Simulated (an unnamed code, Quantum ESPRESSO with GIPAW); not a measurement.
# CaSeO3: NMR parameters from first principles, part 2 of 2

What would the 43Ca NMR spectrum of CaSeO3 look like, and which site gives which line?

Quantum ESPRESSO with GIPAW; PBEsol.

So far. Step 3 (Shieldings): In this run the largest span is that of O(1) (site symmetry m), with principal values -118.3, -14.6 and 23.3 ppm.

## Step 4: Quadrupolar couplings

Level of this step: DFT, PBEsol, plane-wave PAW, default files, scalar-relativistic, field gradients (unnamed code).

43Ca and 17O have a quadrupole moment, which couples to the field gradient and broadens the lines. The gradient is a property of the ground-state density and needs no response; it is taken from a second code that counts the whole PAW charge. C_Q = eQV_zz/h, with Q = -0.0408 barn for 43Ca, -0.02558 barn for 17O.

This step: DFT, PBEsol, plane-wave PAW, default files (PAW set soft_2), scalar-relativistic, field gradients (unnamed code), on the same atoms.

input.yaml reads:

```yaml
crystal:
  lattice:
    - [6.42879274, 0.0, 0.0]
    - [0.0, 8.34205588, 0.0]
    - [0.0, 0.0, 5.38834087]
  atoms:
    - { symbol: Se, position: [0.9724972562, 0.25, 0.9841301949] }
    - { symbol: Se, position: [0.4724972562, 0.25, 0.5158698051] }
    - { symbol: Se, position: [0.5275027438, 0.75, 0.4841301949] }
    - { symbol: Se, position: [0.0275027438, 0.75, 0.0158698051] }
    - { symbol: Ca, position: [0.0, 0.5, 0.5] }
    - { symbol: Ca, position: [0.0, 0.0, 0.5] }
    - { symbol: Ca, position: [0.5, 0.5, 0.0] }
    - { symbol: Ca, position: [0.5, 0.0, 0.0] }
    - { symbol: O, position: [0.5811344103, 0.75, 0.7982713157] }
    - { symbol: O, position: [0.8269900675, 0.4088408314, 0.8699049732] }
    - { symbol: O, position: [0.8269900675, 0.0911591686, 0.8699049732] }
    - { symbol: O, position: [0.3269900675, 0.4088408314, 0.6300950268] }
    - { symbol: O, position: [0.3269900675, 0.0911591686, 0.6300950268] }
    - { symbol: O, position: [0.0811344103, 0.75, 0.7017286843] }
    - { symbol: O, position: [0.9188655897, 0.25, 0.2982713157] }
    - { symbol: O, position: [0.6730099325, 0.9088408314, 0.3699049732] }
    - { symbol: O, position: [0.6730099325, 0.5911591686, 0.3699049732] }
    - { symbol: O, position: [0.1730099325, 0.9088408314, 0.1300950268] }
    - { symbol: O, position: [0.1730099325, 0.5911591686, 0.1300950268] }
    - { symbol: O, position: [0.4188655897, 0.25, 0.2017286843] }
kpoints:
  mp_grid: { grid: [3, 2, 4] }
scf:
  occupations: { method: fixed }
hamiltonian:
  xc: pbesol
  pseudopotentials: { kind: paw, frozen_core: stored }
output:
  forces: false
  stress: false
  efg: { quadrupole_moments_barn: { Ca: -0.0408, O: -0.02558 } }
```

Started as:

```bash
$ dft run input.yaml --threads 4 --pin off --max-ram 16384MiB --backend cpu --events-out ev --progress --plain --runs-dir out
```

The program printed:

```text
[... set-up, SCF cycles and energies left out ...]
--- PAW observables at the nuclei: V_zz in 10²¹ V/m², potentials from the cell's mean, atoms counted from 1 ---
  atom   1  Se V_zz =   -31.519147   η = 0.0803   by run symmetry: allowed
  atom   2  Se V_zz =   -31.519147   η = 0.0803   by run symmetry: allowed
  atom   3  Se V_zz =   -31.519147   η = 0.0803   by run symmetry: allowed
  atom   4  Se V_zz =   -31.519147   η = 0.0803   by run symmetry: allowed
  atom   5  Ca V_zz =    -1.383038   η = 0.3596   by run symmetry: allowed   C_q = +1.3644 MHz
  atom   6  Ca V_zz =    -1.383038   η = 0.3596   by run symmetry: allowed   C_q = +1.3644 MHz
  atom   7  Ca V_zz =    -1.383038   η = 0.3596   by run symmetry: allowed   C_q = +1.3644 MHz
  atom   8  Ca V_zz =    -1.383038   η = 0.3596   by run symmetry: allowed   C_q = +1.3644 MHz
  atom   9  O  V_zz =   +13.344262   η = 0.2396   by run symmetry: allowed   C_q = -8.2537 MHz
  atom  10  O  V_zz =   +13.034967   η = 0.1625   by run symmetry: allowed   C_q = -8.0624 MHz
  atom  11  O  V_zz =   +13.034967   η = 0.1625   by run symmetry: allowed   C_q = -8.0624 MHz
  atom  12  O  V_zz =   +13.034967   η = 0.1625   by run symmetry: allowed   C_q = -8.0624 MHz
  atom  13  O  V_zz =   +13.034967   η = 0.1625   by run symmetry: allowed   C_q = -8.0624 MHz
  atom  14  O  V_zz =   +13.344262   η = 0.2396   by run symmetry: allowed   C_q = -8.2537 MHz
  atom  15  O  V_zz =   +13.344262   η = 0.2396   by run symmetry: allowed   C_q = -8.2537 MHz
  atom  16  O  V_zz =   +13.034967   η = 0.1625   by run symmetry: allowed   C_q = -8.0624 MHz
  atom  17  O  V_zz =   +13.034967   η = 0.1625   by run symmetry: allowed   C_q = -8.0624 MHz
  atom  18  O  V_zz =   +13.034967   η = 0.1625   by run symmetry: allowed   C_q = -8.0624 MHz
  atom  19  O  V_zz =   +13.034967   η = 0.1625   by run symmetry: allowed   C_q = -8.0624 MHz
  atom  20  O  V_zz =   +13.344262   η = 0.2396   by run symmetry: allowed   C_q = -8.2537 MHz
[the lines on potentials at the nuclei are left out]
```

Elapsed: 6.6 s, on 4 threads of Arm Neoverse V1, shared host; peak memory 1 GiB.

Among nuclei of half-integer spin the second-order effect is largest for 17O on O(1) (spin 5/2, C_Q -8.25 MHz): at 9.4 T it moves the centre of gravity of the MAS line by -141 ppm from δ_iso, and by a quarter of that at twice the field, by δ_Q = −(3/40)(C_Q/ν0)²(1 + η²/3)[I(I+1) − 3/4]/[I²(2I−1)²] × 10⁶ ppm with ν0 = 54.3 MHz.

## Step 5: Sites, surroundings and shifts

A shielding is counted from the bare nucleus and a shift from a reference compound, with the opposite sign. A fitted line does better than one reference, as its slope takes up part of the functional's error.

Shifts follow from reference lines fitted to measured solids with this functional and these files. 43Ca: δ = (1116 − σ) / 1.218, zero at aqueous Ca2+, fitted to 5 measured values, from CaCl2, CaCrO4, Ca(OH)2, CaSO4·2H2O and CaO, with a scatter of 6.0 ppm r.m.s., with σ taken with the shape term of a sphere (7.2 ppm here). Kinds of site that fitted badly were split off after the misses were seen, so the scatter is that of the points kept.

Covalently bonded atoms count as neighbours within 1.18 times the sum of their radii. Otherwise a cation's neighbours lie within 1.2 times its shortest bond (1.3 for large cations, each anion's radius taken off where they differ), and an anion's are the cations that count it.

```csv
site,atom no.,atoms in cell,surroundings,bonds (Å),δ_iso (ppm),C_Q (MHz),η_Q
Se,1,4,SeO3,1.73 to 1.73,-,-,-
Ca,5,4,CaO6,2.34 to 2.41,41,1.36,0.36
O(1),9,4,bound to SeCa2,1.73 to 2.41,-,-8.25,0.24
O(2),10,8,bound to SeCa2,1.73 to 2.41,-,-8.06,0.16
```

The 2 O sites spread over 10.3 ppm in shielding, from O(2) (least shielded) to O(1).

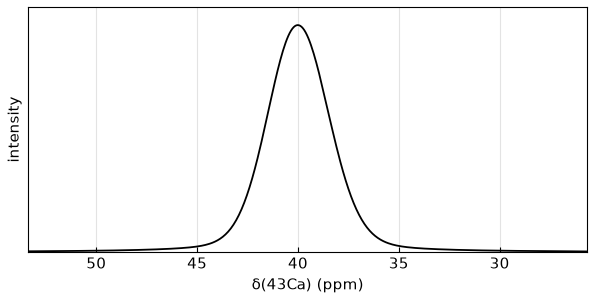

Simulated spectrum: 43Ca fast MAS, 20 T (57.4 MHz), central transition to second order, lines broadened by 3 ppm; rigid lattice, with dipolar and J couplings and satellite transitions left out. Most prominent maxima (ppm: height): 40.0: 1.00.

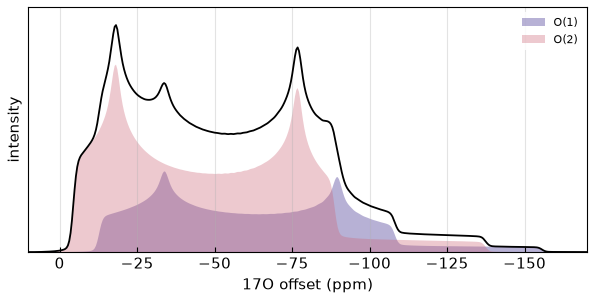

Simulated spectrum: 17O fast MAS, 14.1 T (81.4 MHz), central transition to second order, lines broadened by 2.2 ppm; the axis counts ppm from the isotropic position of O(1), as −Δσ; rigid lattice, with dipolar and J couplings and satellite transitions left out. Most prominent maxima (ppm: height): -18.2: 1.00, -33.7: 0.74, -76.8: 0.90.

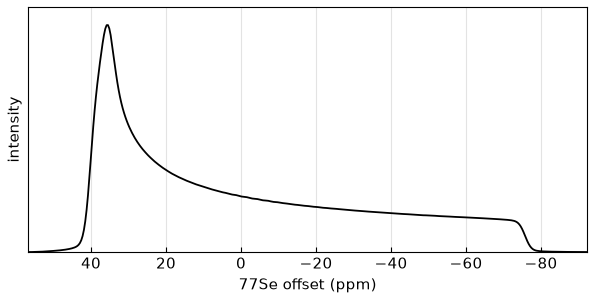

Simulated spectrum: 77Se static powder, 20 T (163.1 MHz), lines broadened by 3 ppm; the axis counts ppm from the isotropic position of Se, as −Δσ; rigid lattice, with dipolar and J couplings left out. Most prominent maxima (ppm: height): 35.5: 1.00.

## Step 6: Results

```yaml
43ca_shift: 41 ppm
43ca_size_of_c_q: 1.36 MHz
17o_shielding_without_shape_term: -46.8, -36.5 ppm
17o_size_of_c_q: 8.06, 8.25 MHz
77se_shielding_without_shape_term: 237.6 ppm
```

In words: 43Ca has one site (CaO6), with isotropic shift 41 ppm and C_Q 1.36 MHz. No sound run at another cutoff or mesh is at hand, so convergence rests on the f-sum rule and on experience with these files. Semilocal functionals place the empty 3d states of Ca too low, which is known to deshield neighbouring O too much. In PBE checks against another PAW code, field gradients made this way came out (cores as stored) 4 to 9 % larger on O (three silicas and corundum) and 6 % smaller on Al (corundum alone). This build of gipaw.x prints that it is not audited and that its numbers are no references by themselves. It also reports spline_ps as false although the input sets it; why was not traced. The field gradients use PAW files made for PBE.

[Banner, clock, file and message-heading lines were taken out of the pw.x and gipaw.x logs.]

[Logs are printed without paths, hosts, clocks, repeated set-up lines and the standing remarks that a program may print on its own settings, such as how far it seeks lower states.]

[Hosts, paths, dates, database ids (printed as entryN), source tags and the programs' standing remarks are cut or masked in the printed files.]

[Where no reference line passes its bar on scatter, no shift is given, so a measured shift of this compound may stand uncompared.]

[This study's Quantum ESPRESSO runs used a patched development version (8.0dev).]
